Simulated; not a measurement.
# Single-point calculation, with input and output: C$_{4}$H$_{12}$FInN$_{2}$

The run: single-point calculation of C$_{4}$H$_{12}$FInN$_{2}$, SMILES C[N](C)[In]([F])[N](C)C. Method and program: RKS LC-wPBE/def2-TZVPP.

The geometry comes from this level: PBE0-D4/def2-TZVP.

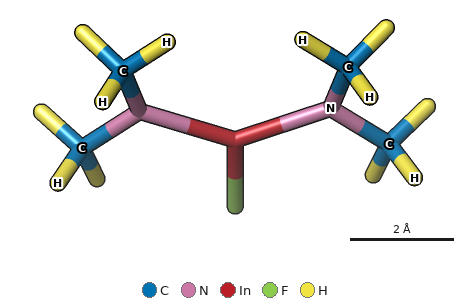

The structure as given in the input (stick view, seen at a tilt). Sticks mark near contacts. Bond lengths as drawn: C–H 1.09 to 1.10 Å, C–N 1.44 Å, F–In 1.96 Å and In–N 2.00 Å.

### Input file
```yaml
crystal:
  periodic: [false, false, false]
  atoms:
    - {symbol: C, position_ang: [2.125270, -1.317129, -0.515625]}
    - {symbol: N, position_ang: [1.321867, -0.382101, -1.258448]}
    - {symbol: C, position_ang: [1.991042, 0.148705, -2.420484]}
    - {symbol: In, position_ang: [-0.270019, 0.554127, -0.503734]}
    - {symbol: F, position_ang: [-0.925491, 1.935486, -1.737665]}
    - {symbol: N, position_ang: [-1.549521, 0.274140, 1.001197]}
    - {symbol: C, position_ang: [-1.266235, -0.548125, 2.147997]}
    - {symbol: C, position_ang: [-2.626120, 1.208352, 1.220166]}
    - {symbol: H, position_ang: [3.056716, -0.870248, -0.132727]}
    - {symbol: H, position_ang: [2.414763, -2.166906, -1.151303]}
    - {symbol: H, position_ang: [1.578178, -1.724503, 0.338097]}
    - {symbol: H, position_ang: [2.243766, -0.660073, -3.121656]}
    - {symbol: H, position_ang: [2.930797, 0.663655, -2.166290]}
    - {symbol: H, position_ang: [1.351425, 0.859111, -2.947499]}
    - {symbol: H, position_ang: [-0.469730, -1.266196, 1.938160]}
    - {symbol: H, position_ang: [-2.156361, -1.125958, 2.437346]}
    - {symbol: H, position_ang: [-0.963162, 0.038377, 3.030039]}
    - {symbol: H, position_ang: [-3.559041, 0.673039, 1.449607]}
    - {symbol: H, position_ang: [-2.800850, 1.816412, 0.330671]}
    - {symbol: H, position_ang: [-2.427293, 1.889837, 2.062151]}
basis:
  gaussian: {orbitals: def2-TZVPP}
hamiltonian: {xc: {name: LC-wPBE}}
output: {orbitals: {seedname: orbitals}}
```

Launched with:
```bash
dft run in.yaml --threads 4 --pin off --events-out ev --progress --plain --max-ram 66560MiB --backend cuda --devices 0, --max-vram 37GiB
```

### Log
```
Functional definition: LC-wPBE
  name "LC-wPBE"
  cite "Vydrov & Scuseria, J. Chem. Phys. 125, 234109 (2006) doi:10.1063/1.2409292"
  cite "Heyd & Scuseria, J. Chem. Phys. 120, 7274 (2004) doi:10.1063/1.1668634"
  cite "Ernzerhof & Perdew, J. Chem. Phys. 109, 3313 (1998) doi:10.1063/1.476928"
  cite "Perdew, Burke & Ernzerhof, Phys. Rev. Lett. 77, 3865 (1996) doi:10.1103/PhysRevLett.77.3865"
  parent pbe
  parameter omega = 0.4/bohr
  exchange = pbe_x_sr(omega) + exact_x_lr(omega)
  correlation = pbe_c
2282 factors; their error is unknown
756 factors; integrals over basis functions are off by at most 1.9e-5 eV
mean field evaluation 1: about -15202.7721 eV, gradient 7.6e1 eV
mean field evaluation 2: about -15202.8900 eV, gradient 8.2e1 eV
mean field evaluation 4: about -15214.0611 eV, gradient 3.2e0 eV
mean field evaluation 8: about -15214.0868 eV, gradient 8.0e-2 eV
mean field evaluation 16: about -15214.0378 eV, gradient 1.4e-4 eV
mean field -15214.03784594 eV, -559.1055783929 hartree, gradient 5.6e-5 eV, S^2 0.000000; 0 other end points of the search recorded, 0 dependent functions left out
reference -15214.03784595 eV, -559.1055783933 hartree; 40, 40 occupied and 395, 395 virtual orbitals, 2282 factors
Total energy: -15214.03784595 eV, -559.1055783933 hartree
```

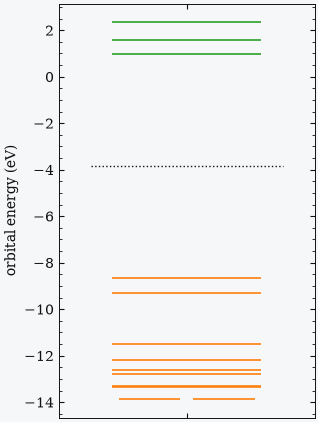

Orbital energies near the frontier; the dotted line parts filled from empty levels, and levels within 0.02 eV of each other stand side by side. Highest filled −8.67 eV, lowest empty 0.98 eV, 9.65 eV apart.

### Results in brief

- outcome: converged
- total energy: −15214.0378 eV
- SCF solution under orbital rotations: stable
- HOMO: −8.67 eV
- LUMO: 0.98 eV
- hardware: 4 CPU threads and a GPU, shared host
- wall time: 3 s (CPU time 5.4 s)
- peak memory: 0.96 GiB

Hardware used: one NVIDIA H100 GPU, with 4 threads of AMD EPYC 7R13. The machine and GPU were shared, and the program was a development build.
